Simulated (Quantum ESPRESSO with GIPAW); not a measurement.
# Chemical-shift anisotropy of ¹³C in CSO

CSO in the trigonal space group R3m. Shieldings were computed by the GIPAW method with PBE in Quantum ESPRESSO, after the atoms had been relaxed in the given cell. A straight line, fitted to 5 measured shifts of other solids with a scatter of 1.3 ppm, turns shielding into shift; the zero is tetramethylsilane. The plot shows what the C site would give in a powder that doesn't spin, from the shielding tensor alone; couplings to other nuclei are left out, and 9.5 ppm of broadening is added. The tensor is scaled by the slope of the line, as the shift is.

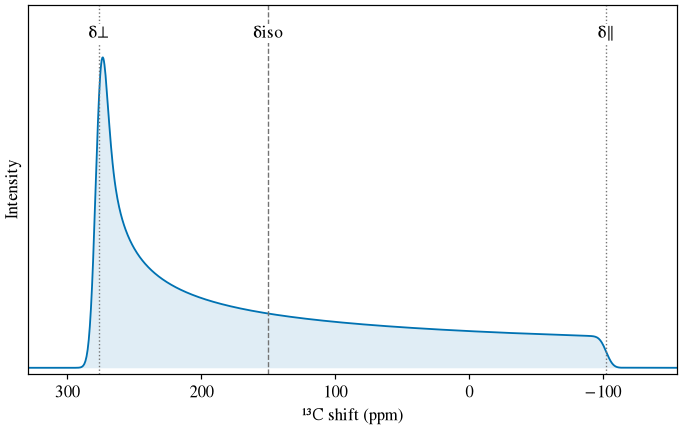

Each C atom has one O and one S at 1.17 to 1.57 Å. Two of the three principal shifts coincide, so the pattern has one high edge at δ⊥ = 276.6 ppm, where the field lies across the unique axis, and runs out at δ∥ = −102.7 ppm, where it lies along it. Far more crystallites have the axis across the field than along it, which is why the edge at δ⊥ is the high one. The span is 379.3 ppm. Fast spinning at the magic angle would gather all this into one line at the mean, 150.2 ppm. The most shielded direction (δ₃₃) points along the short bond to O. The structure is taken as given: this run doesn't tell whether it is the form that the compound takes at room conditions.

Wall times in the study that this comes from, which may hold more runs than are used here (PBE, CSO, 3 atoms, k-mesh 4×4×4, cutoff 55 Ry), all on 2 MPI ranks of Arm Neoverse V2, shared host:

| program | run | wall time |
| --- | --- | --- |
| Quantum ESPRESSO's pw.x | SCF | 29 s |
| Quantum ESPRESSO's gipaw.x | NMR shieldings | 68 s |

Each time is that of one step. Some steps read the files of earlier runs, which need not all be listed here.

[This study's Quantum ESPRESSO runs used a patched development version (8.0dev).]
